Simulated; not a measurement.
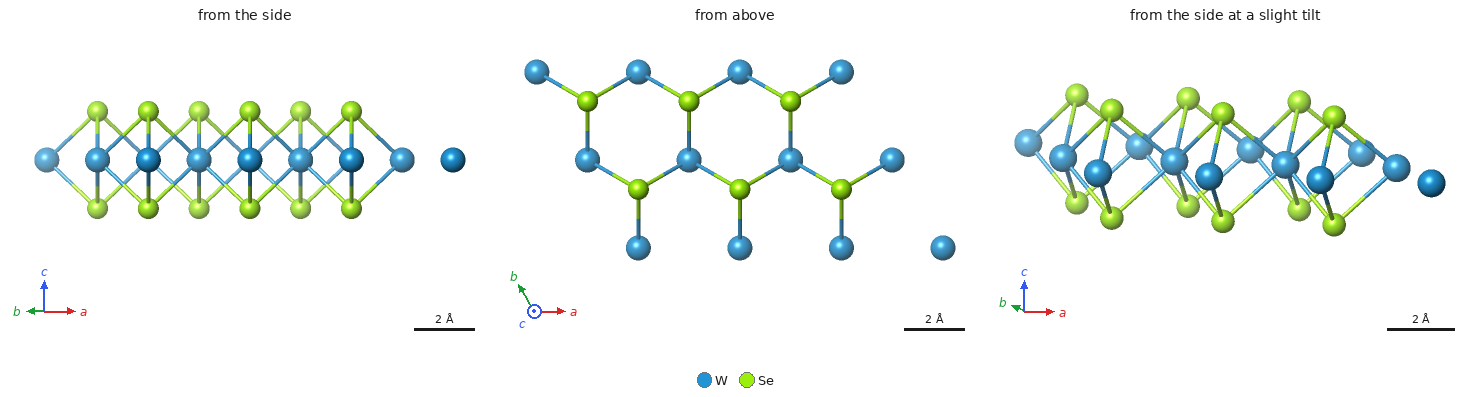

A ball-and-stick picture of a periodic sheet, seen from the side, from above and from the side at a slight tilt. The surface normal points up in side views; the vacuum is left out. 3×2 cells are drawn in the plane, with atoms at the edges repeated.

The cell holds 1 W, 2 Se.

Q: Name the terminations.

A: The top face ends in Se, the bottom face in Se. The two faces are alike.

Q: How far apart are the outermost atoms along the normal?

A: About 3.3 Å from the lowest to the highest atom.

Q: Write the layer sequence, upper face first.

A: Three planes: Se / W / Se.

Q: What is bonded to what?

A: Each W atom is coordinated by six Se in a trigonal prismatic arrangement at about 2.5 Å. The coordination shell of Se holds three W in a trigonal pyramidal arrangement at about 2.5 Å. Not all metal-metal contacts are counted. The bonds build WSe2 layers parallel to the surface.

Source of the structure: a structure listed in the Materials Project. The cell was then strained or its atoms displaced on purpose. The program was used for an electronic-structure calculation on it.

Timing: the run behind this (3 atoms in its input, 2 SCF iterations) took 36 s of wall time on one thread of AMD EPYC 7571, with a peak memory of 0.5 GiB. Launch command: `dft run input.yaml --threads 1 --pin off --max-ram 2560MiB --backend cpu --events-out ev --progress --plain --runs-dir out`. The host was shared, so the time is rough. The program was a development build.
